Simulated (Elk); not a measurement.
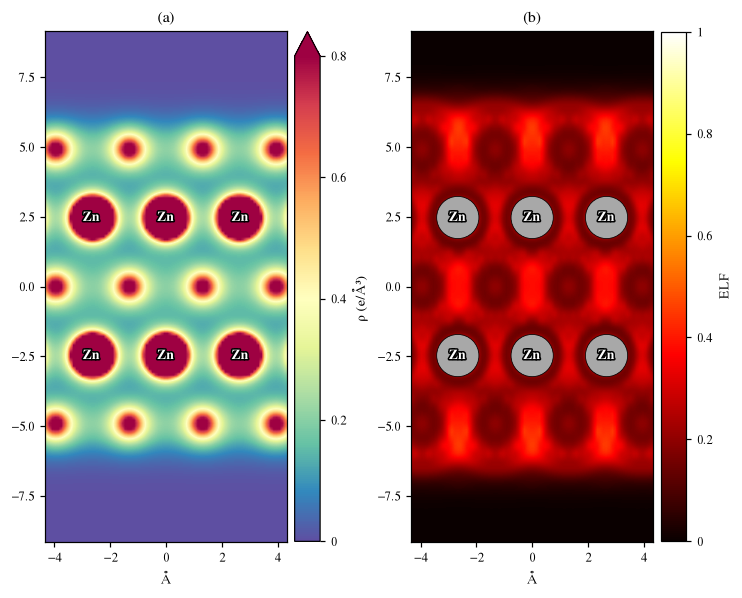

The picture shows: Zn (slab). (a) total electron density; (b) ELF on the (11̄0) plane of the calculation cell, a cut from vacuum to vacuum. Grey discs cover the atomic cores in the ELF map.

The calculation used Kohn-Sham DFT of a periodic cell, PBE, APW+lo in Elk.

The calculation treats all electrons.

Input

```
tasks
  0
  33
  43
  53

xctype
  20

rgkmax
  8.0

gmaxvr
  14.0

lmaxapw
  9

lmaxo
  8

nrmtscf
  1.5

nempty
  8

epspot
  1e-06

epsengy
  1e-05

maxscl
  120

stype
  3

swidth
  0.001837466

tforce
  .true.

plot3d
  0 0 0
  1 0 0
  0 1 0
  0 0 1
  10 10 89

tshift
  .false.

sppath
  './'

avec
  5.03573849794 0.00000000000 0.00000000000
  -2.51786924901 4.36107746606 0.00000000000
  0.00000000000 0.00000000000 47.04170831076

atoms
  1
  'Zn.in'
  5
  0.3333333333 0.6666666666 0.3012846779   0.000 0.000 0.000
  0.6666666667 0.3333333334 0.4006423389   0.000 0.000 0.000
  0.3333333333 0.6666666666 0.5000000000   0.000 0.000 0.000
  0.6666666667 0.3333333334 0.5993576611   0.000 0.000 0.000
  0.3333333333 0.6666666666 0.6987153221   0.000 0.000 0.000

ngridk
  8 8 1
```

Launched as:

```sh
OMP_NUM_THREADS=8 elk
```

Q: Interpret the plot.

A:
- Atoms in the plane: Zn.
- Atoms just off the plane (Zn, 0.8 Å away) can leave unmarked features too.
- Zn–Zn (2.66 Å): the density is about 0.24 e/Å³ at the midpoint; the ELF is about 0.30 at the midpoint: no shared electron pair shows on this line.
- The density dies away to nearly zero in the vacuum.

The PBE single point behind this (5 atoms in its input) took 47 s of wall time on 8 threads of Arm Neoverse V2. The host was shared with other jobs, which can slow a run.
